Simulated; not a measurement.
# SnO: energy over volume and cell shape

A grid of calculations on SnO (Pmn2_1, No. 31; 4 atoms in the cell), to see where the energy is lowest and how it rises around there.

Program: an electronic-structure code. Level of theory: DFT PBE+D3(BJ), scalar-relativistic, plane waves, PAW. These are calculated values, not measurements.

17 further runs of the same task are left out: 1 that didn't finish, 16 set aside as unsound or not needed.

**1. The system as given**

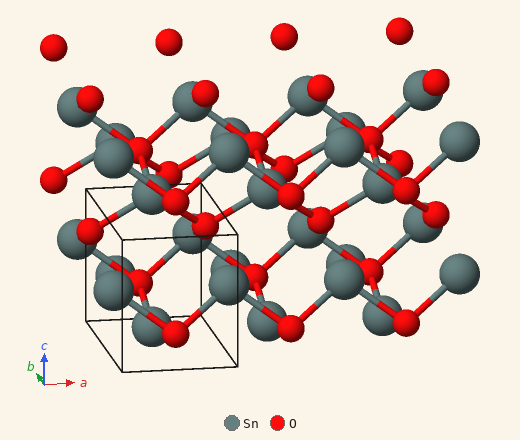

Start, viewed slightly off an axis; tin teal, oxygen red. 3×2×2 cells are drawn. Atoms on the faces are drawn again on the opposite ones.

As a file:

```
CELL_PARAMETERS angstrom
3.34750 0.00000 0.00000
0.00000 5.72206 0.00000
0.00000 0.00000 3.91249
ATOMIC_POSITIONS crystal
Sn 0.00000 0.23451 0.52699
Sn 0.50000 0.76549 0.02699
O 0.00000 0.88361 0.72301
O 0.50000 0.11639 0.22301
```

It goes back to an entry of the Materials Project, which need not be the stable form.

This cell was relaxed beforehand with the same method: volume 18.74 Å³/atom, gap on the mesh 1.32 eV.

**2. Reference run**

The input, input.yaml:

```yaml
crystal:
  lattice:
    - [3.3475001592, 0.0, 0.0]
    - [0.0, 5.72205753, 0.0]
    - [0.0, 0.0, 3.9124910623]
  atoms:
    - { symbol: Sn, position: [0.0, 0.2345104856, 0.5269946555] }
    - { symbol: Sn, position: [0.5, 0.7654895144, 0.0269946555] }
    - { symbol: O, position: [0.0, 0.8836051479, 0.7230063445] }
    - { symbol: O, position: [0.5, 0.1163948521, 0.2230063445] }
basis:
  ecutwfc: 520.0
kpoints:
  mp_grid: { grid: [10, 6, 8] }
hamiltonian:
  xc: pbe
  dispersion: d3bj
scf:
  occupations: { method: gaussian, width: 0.05 }
output:
  forces: true
  stress: true
  eigenvalues: true
```

The run is started by

```console
dft run input.yaml --threads 1 --pin off --max-ram 2048MiB --backend cpu --events-out ev --progress --plain --runs-dir out
```

Standard output, shortened:

```text
[...]
SCF converged after 6 iterations
Free energy (F): -13183.987684 eV
[...]
E sigma→0 (E₀):  -13183.987684 eV
Fermi energy:    8.849774 eV
[...]
--- Forces (eV/Å), atoms counted from 1 ---
  atom   1  Sn     0.00000000    -0.00134725     0.00484566
  atom   2  Sn    -0.00000000     0.00134725     0.00484566
  atom   3  O      0.00000000    -0.00094802    -0.00479701
  atom   4  O      0.00000000     0.00094802    -0.00479701
[...]
--- Stress (GPa, compression-positive) ---
        0.007741      -0.000000      -0.000000
       -0.000000      -0.035336      -0.000000
       -0.000000      -0.000000       0.028112
  P = ⅓ Tr σ = 0.0002 GPa (0.002 kbar)
--- Band table (eV; the first three rows and the last of 120) ---
  k-point 0: bands = ["-13.0299", "-12.7174", "-12.6434", "-12.6017", "-12.5745", "-12.5510", "-12.5218", "-12.5152", "-12.4670", "-12.4575", "-10.7076", "-8.8432", "0.8746", "2.1833", "3.9247", "4.2566", "4.5892", "5.5784", "6.0624", "8.1964", "11.4627", "11.5304", "14.4644", "14.5250"]
[...]
```

Run time: 12 s. Hardware: 1 thread of Intel Xeon 6975P-C (Granite Rapids), shared host; peak memory 0.55 GiB.

**3. The grid**

The energy is mapped over volume and the cell's shape.

- volume per atom: 7 values from 16.49 to 20.98 Å³
- stretch along a over the lengths across it, relative to the relaxed cell: 7 values from 0.834 to 1.200

Nothing else is relaxed (fractional coordinates fixed). Energies count from the relaxed crystal. Points are written as (first, second).

Of the runs on the grid, 8 are shown in the steps below; the others differ only in the two coordinates.

**4. Point (20.98 Å³, 0.941)**

input.yaml: that of step 2 with these lines changed.

```diff
@@ -2,5 +2,5 @@
   lattice:
-    - [3.3475001592, 0.0, 0.0]
-    - [0.0, 5.72205753, 0.0]
-    - [0.0, 0.0, 3.9124910623]
+    - [3.3385033525, 0.0, 0.0]
+    - [0.0, 6.0638389295, 0.0]
+    - [0.0, 0.0, 4.1461861386]
   atoms:
```

The run is started by

```console
dft run input.yaml --threads 1 --pin off --max-ram 2048MiB --backend cpu --events-out ev --progress --plain --runs-dir out
```

Standard output, shortened:

```text
Warning: RAYON_NUM_THREADS=1 ignored (pool sized by the plan → 1); use --threads N
[...]
Pseudopotentials: kind: paw
Pseudopotential: Sn, paw, valence charge 14, recommended cutoff 420 eV (normal), Sn.paw
Pseudopotential: O, paw, valence charge 6, recommended cutoff 420 eV (normal), O.paw
Functional definition: PBE
[...]
Crystal: 4 atoms, lattice volume = 83.936 Å³
Basis set: ecut = 520 eV, 2261 PW (Γ), exchange–correlation on 50×96×64 points (8 copies of the dense FFT grid, shifted against one another)
Bands: 24, of which v1, the nominal top of the filled ones, is band 20 counted from 1 (19 counted from 0)
Symmetry: 4 space group operations
Space group: Pmn21 (ITA 31), of the structure as read, at distance tolerance 4.4e-5 Å
k-points: 120 of 480 (time reversal used)
[...]
SCF iter   1: F=—  HF=-13183.746140 eV  |F-HF|=—  |Δ(HF+E_count)|=         —  Δρ=2.54e-3  dr2=9.09e-3  ethr=1.77e-3  ⟨swp⟩=6.2  Hψ=13741  notcnv=0
[...]
SCF iter   7: F=-13183.743840 eV  HF=-13183.743840 eV  |F-HF|=8.46e-9  |Δ(HF+E_count)|=   3.44e-7  Δρ=5.37e-6  dr2=1.48e-8  ethr=2.50e-10  ⟨swp⟩=6.3  Hψ=12998  notcnv=0
[...]
SCF converged after 7 iterations
Free energy (F): -13183.743840 eV
[...]
E sigma→0 (E₀):  -13183.743840 eV
Fermi energy:    7.180946 eV
[...]
--- Forces (eV/Å), atoms counted from 1 ---
  atom   1  Sn     0.00000000    -1.41728403    -0.43761408
  atom   2  Sn    -0.00000000     1.41728403    -0.43761408
  atom   3  O     -0.00000000     0.12845399     0.43759423
  atom   4  O      0.00000000    -0.12845399     0.43759423
[...]
--- Stress (GPa, compression-positive) ---
       -5.028910       0.000000       0.000000
        0.000000      -9.251713      -0.000000
        0.000000      -0.000000      -6.240837
  P = ⅓ Tr σ = -6.8405 GPa (-68.405 kbar)
--- Band table (eV; the first three rows and the last of 120) ---
[... band rows left out ...]
[...]
```

It took 13 s on 1 thread of Intel Xeon 6975P-C (Granite Rapids), shared host; peak memory 0.56 GiB.

Energy on the map's scale: 61 meV/atom.

**5. Grid point (16.49 Å³, 0.886)**

input.yaml: that of step 4 with these lines changed.

```diff
@@ -2,5 +2,5 @@
   lattice:
-    - [3.3385033525, 0.0, 0.0]
-    - [0.0, 6.0638389295, 0.0]
-    - [0.0, 0.0, 4.1461861386]
+    - [2.9584905358, 0.0, 0.0]
+    - [0.0, 5.7097244949, 0.0]
+    - [0.0, 0.0, 3.9040582758]
   atoms:
```

The run is started by

```console
dft run input.yaml --threads 1 --pin off --max-ram 2048MiB --backend cpu --events-out ev --progress --plain --runs-dir out
```

Standard output, shortened:

```text
Warning: RAYON_NUM_THREADS=1 ignored (pool sized by the plan → 1); use --threads N
[...]
[... 4 set-up lines as earlier in the session ...]
[...]
Crystal: 4 atoms, lattice volume = 65.948 Å³
Basis set: ecut = 520 eV, 1769 PW (Γ), exchange–correlation on 48×90×60 points (8 copies of the dense FFT grid, shifted against one another)
Bands: 24, of which v1, the nominal top of the filled ones, is band 20 counted from 1 (19 counted from 0)
[... 1 set-up line as earlier in the session ...]
Space group: Pmn21 (ITA 31), of the structure as read, at distance tolerance 4.0e-5 Å
k-points: 120 of 480 (time reversal used)
[...]
SCF iter   1: F=—  HF=-13183.257459 eV  |F-HF|=—  |Δ(HF+E_count)|=         —  Δρ=3.82e-3  dr2=8.99e-3  ethr=1.77e-3  ⟨swp⟩=6.2  Hψ=13732  notcnv=0
[...]
SCF iter   6: F=-13183.256609 eV  HF=-13183.256609 eV  |F-HF|=7.89e-9  |Δ(HF+E_count)|=   5.42e-7  Δρ=7.09e-6  dr2=2.05e-8  ethr=2.50e-10  ⟨swp⟩=7.0  Hψ=13822  notcnv=0
[...]
SCF converged after 6 iterations
Free energy (F): -13183.256609 eV
[...]
E sigma→0 (E₀):  -13183.256609 eV
Fermi energy:    10.539521 eV
[...]
--- Forces (eV/Å), atoms counted from 1 ---
  atom   1  Sn     0.00000000     1.60412656     1.44859680
  atom   2  Sn     0.00000000    -1.60412656     1.44859680
  atom   3  O     -0.00000000     0.62414929    -1.44856884
  atom   4  O     -0.00000000    -0.62414929    -1.44856884
[...]
--- Stress (GPa, compression-positive) ---
       31.617264      -0.000000       0.000000
       -0.000000       7.525927      -0.000000
        0.000000      -0.000000      13.933480
  P = ⅓ Tr σ = 17.6922 GPa (176.922 kbar)
--- Band table (eV; the first three rows and the last of 120) ---
[... band rows left out ...]
[...]
```

It took 9.8 s on 1 thread of Intel Xeon 6975P-C (Granite Rapids), shared host; peak memory 0.52 GiB.

That is 183 meV/atom from the zero.

**6. The run at (18.74 Å³, 0.941)**

input.yaml: that of step 5 with these lines changed.

```diff
@@ -2,5 +2,5 @@
   lattice:
-    - [2.9584905358, 0.0, 0.0]
-    - [0.0, 5.7097244949, 0.0]
-    - [0.0, 0.0, 3.9040582758]
+    - [3.2147296461, 0.0, 0.0]
+    - [0.0, 5.8390244722, 0.0]
+    - [0.0, 0.0, 3.9924679087]
   atoms:
```

The run is started by

```console
dft run input.yaml --threads 1 --pin off --max-ram 2048MiB --backend cpu --events-out ev --progress --plain --runs-dir out
```

Standard output, shortened:

```text
[...]
SCF converged after 6 iterations
Free energy (F): -13183.935858 eV
[...]
E sigma→0 (E₀):  -13183.935858 eV
Fermi energy:    8.686943 eV
[...]
--- Forces (eV/Å), atoms counted from 1 ---
  atom   1  Sn     0.00000000    -0.16845970     0.14470466
  atom   2  Sn     0.00000000     0.16845970     0.14470466
  atom   3  O      0.00000000     0.19230475    -0.14464836
  atom   4  O      0.00000000    -0.19230475    -0.14464836
[...]
--- Stress (GPa, compression-positive) ---
        4.597992       0.000000       0.000000
        0.000000      -2.323820       0.000000
        0.000000       0.000000       0.217554
  P = ⅓ Tr σ = 0.8306 GPa (8.306 kbar)
--- Band table (eV; the first three rows and the last of 120) ---
  k-point 0: bands = ["-13.0884", "-12.8045", "-12.6629", "-12.6163", "-12.5927", "-12.5578", "-12.5433", "-12.5348", "-12.4892", "-12.4865", "-10.7776", "-8.9845", "0.7352", "2.0439", "3.8643", "4.4828", "4.5407", "5.6621", "5.9258", "7.9756", "11.3290", "11.4395", "14.3997", "14.4672"]
[...]
```

Run time: 10 s. Hardware: 1 thread of Intel Xeon 6975P-C (Granite Rapids), shared host; peak memory 0.54 GiB.

Energy on the map's scale: 13 meV/atom.

**7. The run at (17.99 Å³, 1.000)**

input.yaml: that of step 6 with these lines changed.

```diff
@@ -2,5 +2,5 @@
   lattice:
-    - [3.2147296461, 0.0, 0.0]
-    - [0.0, 5.8390244722, 0.0]
-    - [0.0, 0.0, 3.9924679087]
+    - [3.3022509331, 0.0, 0.0]
+    - [0.0, 5.6447106555, 0.0]
+    - [0.0, 0.0, 3.8596046742]
   atoms:
```

The run is started by

```console
dft run input.yaml --threads 1 --pin off --max-ram 2048MiB --backend cpu --events-out ev --progress --plain --runs-dir out
```

Standard output, shortened:

```text
[...]
SCF converged after 6 iterations
Free energy (F): -13183.953816 eV
[...]
E sigma→0 (E₀):  -13183.953816 eV
Fermi energy:    9.455217 eV
[...]
--- Forces (eV/Å), atoms counted from 1 ---
  atom   1  Sn     0.00000000     0.58218830     0.19073102
  atom   2  Sn     0.00000000    -0.58218830     0.19073102
  atom   3  O      0.00000000    -0.05632362    -0.19070705
  atom   4  O      0.00000000     0.05632362    -0.19070705
[...]
--- Stress (GPa, compression-positive) ---
        4.209319       0.000000       0.000000
        0.000000       3.980390       0.000000
        0.000000       0.000000       3.081379
  P = ⅓ Tr σ = 3.7570 GPa (37.570 kbar)
--- Band table (eV; the first three rows and the last of 120) ---
  k-point 0: bands = ["-12.5699", "-12.1812", "-12.0909", "-12.0422", "-12.0113", "-11.9940", "-11.9586", "-11.9522", "-11.8925", "-11.8852", "-10.4815", "-8.3944", "1.2537", "2.6308", "4.3497", "4.6027", "4.9127", "5.9841", "6.4661", "8.8213", "12.1506", "12.1740", "15.2114", "15.2627"]
[...]
```

It took 11 s on 1 thread of Intel Xeon 6975P-C (Granite Rapids), shared host; peak memory 0.54 GiB.

On the map this point reads 8 meV/atom.

**8. Point (18.74 Å³, 1.062)**

input.yaml: that of step 7 with these lines changed.

```diff
@@ -2,5 +2,5 @@
   lattice:
-    - [3.3022509331, 0.0, 0.0]
-    - [0.0, 5.6447106555, 0.0]
-    - [0.0, 0.0, 3.8596046742]
+    - [3.4855653703, 0.0, 0.0]
+    - [0.0, 5.6075855378, 0.0]
+    - [0.0, 0.0, 3.834220153]
   atoms:
```

The run is started by

```console
dft run input.yaml --threads 1 --pin off --max-ram 2048MiB --backend cpu --events-out ev --progress --plain --runs-dir out
```

Standard output, shortened:

```text
Warning: RAYON_NUM_THREADS=1 ignored (pool sized by the plan → 1); use --threads N
[...]
[... 4 set-up lines as earlier in the session ...]
[...]
Crystal: 4 atoms, lattice volume = 74.942 Å³
Basis set: ecut = 520 eV, 2019 PW (Γ), exchange–correlation on 54×90×60 points (8 copies of the dense FFT grid, shifted against one another)
Bands: 24, of which v1, the nominal top of the filled ones, is band 20 counted from 1 (19 counted from 0)
[... 1 set-up line as earlier in the session ...]
Space group: Pmn21 (ITA 31), of the structure as read, at distance tolerance 4.2e-5 Å
k-points: 120 of 480 (time reversal used)
[...]
SCF iter   1: F=—  HF=-13183.943260 eV  |F-HF|=—  |Δ(HF+E_count)|=         —  Δρ=2.30e-3  dr2=4.80e-3  ethr=1.77e-3  ⟨swp⟩=6.2  Hψ=13739  notcnv=0
[...]
SCF iter   6: F=-13183.942915 eV  HF=-13183.942915 eV  |F-HF|=1.60e-9  |Δ(HF+E_count)|=   1.05e-7  Δρ=5.43e-6  dr2=1.97e-8  ethr=2.50e-10  ⟨swp⟩=6.5  Hψ=13022  notcnv=0
[...]
SCF converged after 6 iterations
Free energy (F): -13183.942915 eV
[...]
E sigma→0 (E₀):  -13183.942915 eV
Fermi energy:    8.988725 eV
[...]
--- Forces (eV/Å), atoms counted from 1 ---
  atom   1  Sn     0.00000000     0.19056764    -0.14758056
  atom   2  Sn     0.00000000    -0.19056764    -0.14758056
  atom   3  O      0.00000000    -0.23591234     0.14760277
  atom   4  O      0.00000000     0.23591234     0.14760277
[...]
--- Stress (GPa, compression-positive) ---
       -3.448177       0.000000       0.000000
        0.000000       2.435395       0.000000
        0.000000       0.000000      -0.144891
  P = ⅓ Tr σ = -0.3859 GPa (-3.859 kbar)
--- Band table (eV; the first three rows and the last of 120) ---
[... band rows left out ...]
[...]
```

It took 11 s on 1 thread of Intel Xeon 6975P-C (Granite Rapids), shared host; peak memory 0.54 GiB.

That is 11 meV/atom from the zero.

**9. Point (17.24 Å³, 0.886)**

input.yaml: that of step 8 with these lines changed.

```diff
@@ -2,5 +2,5 @@
   lattice:
-    - [3.4855653703, 0.0, 0.0]
-    - [0.0, 5.6075855378, 0.0]
-    - [0.0, 0.0, 3.834220153]
+    - [3.0026879345, 0.0, 0.0]
+    - [0.0, 5.7950230506, 0.0]
+    - [0.0, 0.0, 3.9623816734]
   atoms:
```

The run is started by

```console
dft run input.yaml --threads 1 --pin off --max-ram 2048MiB --backend cpu --events-out ev --progress --plain --runs-dir out
```

Standard output, shortened:

```text
[...]
SCF converged after 6 iterations
Free energy (F): -13183.526187 eV
[...]
E sigma→0 (E₀):  -13183.526187 eV
Fermi energy:    9.829885 eV
[...]
--- Forces (eV/Å), atoms counted from 1 ---
  atom   1  Sn    -0.00000000     0.85787560     0.99629917
  atom   2  Sn     0.00000000    -0.85787560     0.99629917
  atom   3  O     -0.00000000     0.52606081    -0.99628713
  atom   4  O      0.00000000    -0.52606081    -0.99628713
[...]
--- Stress (GPa, compression-positive) ---
       23.025087      -0.000000      -0.000000
       -0.000000       2.604203      -0.000000
       -0.000000      -0.000000       8.386855
  P = ⅓ Tr σ = 11.3387 GPa (113.387 kbar)
--- Band table (eV; the first three rows and the last of 120) ---
  k-point 0: bands = ["-12.2527", "-11.8898", "-11.5867", "-11.4860", "-11.4588", "-11.4233", "-11.4211", "-11.4016", "-11.3569", "-11.3468", "-10.3295", "-8.2037", "1.3674", "2.7807", "4.6417", "5.0591", "5.6658", "6.6244", "6.6948", "8.9209", "12.5472", "12.5648", "15.9805", "16.1126"]
[...]
```

It took 10 s on 1 thread of Intel Xeon 6975P-C (Granite Rapids), shared host; peak memory 0.53 GiB.

On the map this point reads 115 meV/atom.

**10. Grid point (17.24 Å³, 1.000)**

input.yaml: that of step 9 with these lines changed.

```diff
@@ -2,5 +2,5 @@
   lattice:
-    - [3.0026879345, 0.0, 0.0]
-    - [0.0, 5.7950230506, 0.0]
-    - [0.0, 0.0, 3.9623816734]
+    - [3.2557603943, 0.0, 0.0]
+    - [0.0, 5.5652419399, 0.0]
+    - [0.0, 0.0, 3.8052674646]
   atoms:
```

The run is started by

```console
dft run input.yaml --threads 1 --pin off --max-ram 2048MiB --backend cpu --events-out ev --progress --plain --runs-dir out
```

Standard output, shortened:

```text
[...]
SCF converged after 6 iterations
Free energy (F): -13183.841442 eV
[...]
E sigma→0 (E₀):  -13183.841442 eV
Fermi energy:    10.115219 eV
[...]
--- Forces (eV/Å), atoms counted from 1 ---
  atom   1  Sn     0.00000000     1.26223643     0.40603386
  atom   2  Sn     0.00000000    -1.26223643     0.40603386
  atom   3  O      0.00000000    -0.12760005    -0.40600001
  atom   4  O      0.00000000     0.12760005    -0.40600001
[...]
--- Stress (GPa, compression-positive) ---
        9.450675       0.000000       0.000000
        0.000000       8.954997       0.000000
        0.000000       0.000000       6.898145
  P = ⅓ Tr σ = 8.4346 GPa (84.346 kbar)
--- Band table (eV; the first three rows and the last of 120) ---
  k-point 0: bands = ["-12.0915", "-11.6126", "-11.4991", "-11.4421", "-11.4077", "-11.4002", "-11.3543", "-11.3469", "-11.2745", "-11.2696", "-10.2296", "-7.8913", "1.6632", "3.0972", "4.8310", "4.9833", "5.2659", "6.4288", "6.9069", "9.5000", "12.8712", "12.8975", "15.9479", "16.1290"]
[...]
```

Wall time 11 s (1 thread of Intel Xeon 6975P-C (Granite Rapids), shared host); peak memory 0.53 GiB.

On the map this point reads 37 meV/atom.

**11. The run at (18.74 Å³, 0.886)**

input.yaml: that of step 10 with these lines changed.

```diff
@@ -2,5 +2,5 @@
   lattice:
-    - [3.2557603943, 0.0, 0.0]
-    - [0.0, 5.5652419399, 0.0]
-    - [0.0, 0.0, 3.8052674646]
+    - [3.0872967053, 0.0, 0.0]
+    - [0.0, 5.9583133386, 0.0]
+    - [0.0, 0.0, 4.0740323846]
   atoms:
```

The run is started by

```console
dft run input.yaml --threads 1 --pin off --max-ram 2048MiB --backend cpu --events-out ev --progress --plain --runs-dir out
```

Standard output, shortened:

```text
Warning: RAYON_NUM_THREADS=1 ignored (pool sized by the plan → 1); use --threads N
[...]
[... 4 set-up lines as earlier in the session ...]
[...]
Crystal: 4 atoms, lattice volume = 74.942 Å³
Basis set: ecut = 520 eV, 2023 PW (Γ), exchange–correlation on 48×90×64 points (8 copies of the dense FFT grid, shifted against one another)
Bands: 24, of which v1, the nominal top of the filled ones, is band 20 counted from 1 (19 counted from 0)
[... 2 set-up lines as earlier in the session ...]
k-points: 120 of 480 (time reversal used)
[...]
SCF iter   1: F=—  HF=-13183.766728 eV  |F-HF|=—  |Δ(HF+E_count)|=         —  Δρ=2.84e-3  dr2=8.58e-3  ethr=1.77e-3  ⟨swp⟩=6.2  Hψ=13696  notcnv=0
[...]
SCF iter   6: F=-13183.766243 eV  HF=-13183.766243 eV  |F-HF|=9.43e-9  |Δ(HF+E_count)|=   7.68e-7  Δρ=5.45e-6  dr2=1.49e-8  ethr=2.50e-10  ⟨swp⟩=7.0  Hψ=13117  notcnv=0
[...]
SCF converged after 6 iterations
Free energy (F): -13183.766243 eV
[...]
E sigma→0 (E₀):  -13183.766243 eV
Fermi energy:    8.584855 eV
[...]
--- Forces (eV/Å), atoms counted from 1 ---
  atom   1  Sn     0.00000000    -0.31756945     0.27855784
  atom   2  Sn    -0.00000000     0.31756945     0.27855784
  atom   3  O      0.00000000     0.35160366    -0.27850074
  atom   4  O      0.00000000    -0.35160366    -0.27850074
[...]
--- Stress (GPa, compression-positive) ---
       10.489062       0.000000      -0.000000
        0.000000      -4.410607      -0.000000
       -0.000000      -0.000000       0.401397
  P = ⅓ Tr σ = 2.1600 GPa (21.600 kbar)
--- Band table (eV; the first three rows and the last of 120) ---
[... band rows left out ...]
[...]
```

It took 11 s on 1 thread of Intel Xeon 6975P-C (Granite Rapids), shared host; peak memory 0.54 GiB.

That is 55 meV/atom from the zero.

**12. The map**

49 points were computed. Energies in meV/atom, from the relaxed crystal:

| stretch along a over the lengths across it, relative to the relaxed cell ↓, volume per atom (Å³) → | 16.49 | 17.24 | 17.99 | 18.74 | 19.48 | 20.23 | 20.98 |
| --- | --- | --- | --- | --- | --- | --- | --- |
| 1.200 | 177 | 125 | 98 | 90 | 97 | 117 | 145 |
| 1.129 | 124 | 74 | 49 | 42 | 51 | 72 | 103 |
| 1.062 | 93 | 43 | 18 | 11 | 20 | 42 | 73 |
| 1.000 | 89 | 37 | 8 | 0 | 7 | 27 | 57 |
| 0.941 | 117 | 59 | 26 | 13 | 17 | 34 | 61 |
| 0.886 | 183 | 115 | 75 | 55 | 53 | 65 | 88 |
| 0.834 | 293 | 213 | 162 | 133 | 123 | 127 | 144 |

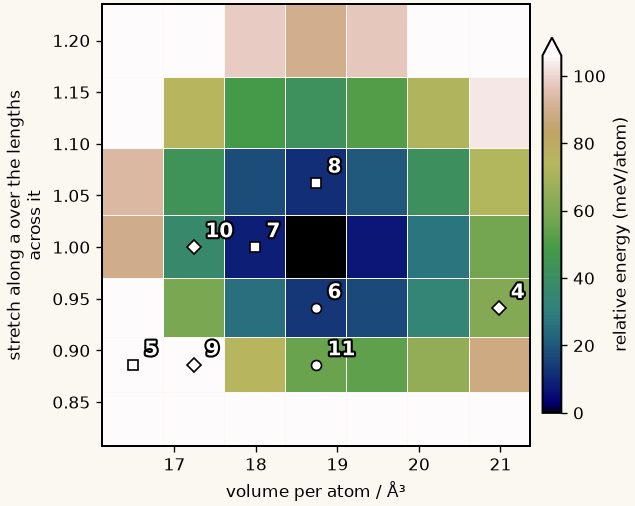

The map; numbers mark the steps of this session that print a point's run. The picture shows one coloured cell a grid point, one colour for all values above the top of the scale.

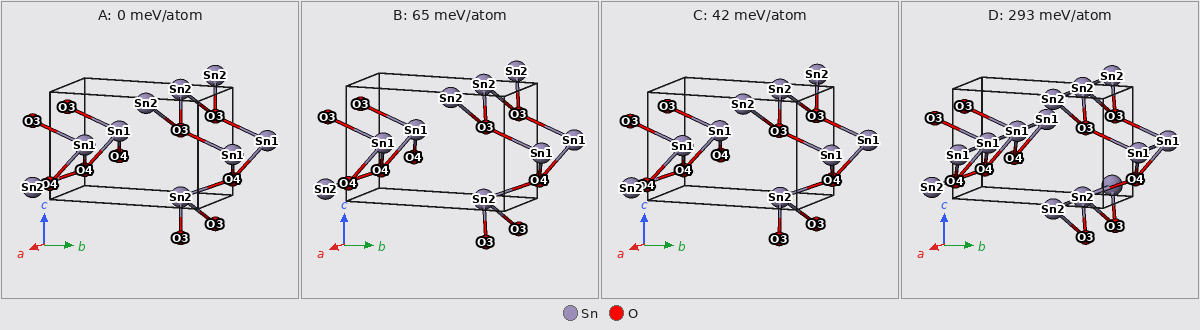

Structures on the grid, at one scale: A at (18.74 Å³, 1.000); B at (20.23 Å³, 0.886); C at (20.23 Å³, 1.062); D at (16.49 Å³, 0.834).

On the same grid, pressure (GPa):

```tsv
stretch along a over the lengths across it, relative to the relaxed cell ↓, volume per atom (Å³) →	16.49	17.24	17.99	18.74	19.48	20.23	20.98
1.200	14.0	8.3	3.7	0.0	−3.0	−5.3	−6.3
1.129	13.6	7.9	3.3	−0.4	−3.3	−5.7	−7.2
1.062	13.6	7.9	3.3	−0.4	−3.3	−5.7	−7.5
1.000	14.3	8.4	3.8	0.0	−3.0	−5.4	−7.4
0.941	15.6	9.6	4.7	0.8	−2.3	−4.8	−6.8
0.886	17.7	11.3	6.3	2.2	−1.1	−3.8	−5.9
0.834	20.5	13.8	8.4	4.0	0.5	−2.3	−4.6
```

**13. Results**

| quantity | value |
| --- | --- |
| lowest point | (18.74 Å³, 1.000), 0 meV/atom |
| highest computed point | (16.49 Å³, 0.834), 293 meV/atom above the lowest |
| pressure (GPa) | −7.5 at (20.98 Å³, 1.062) to 20.5 at (16.49 Å³, 0.834); 0.0 at the lowest point |
| time for all points | 9.1 min on 1 thread, shared host |

What this shows: The lowest computed point is at (18.74 Å³, 1.000), which is the relaxed crystal itself. No other kind of well shows on this grid. The highest computed point, (16.49 Å³, 0.834), lies 293 meV/atom above the lowest. Round the minimum the valley is somewhat tilted: raising volume per atom shifts the best value of the second coordinate downwards (coupling k₁₂/√(k₁₁k₂₂) about 0.1). A rigid map gives upper bounds: relaxing the other coordinates can only lower a point.
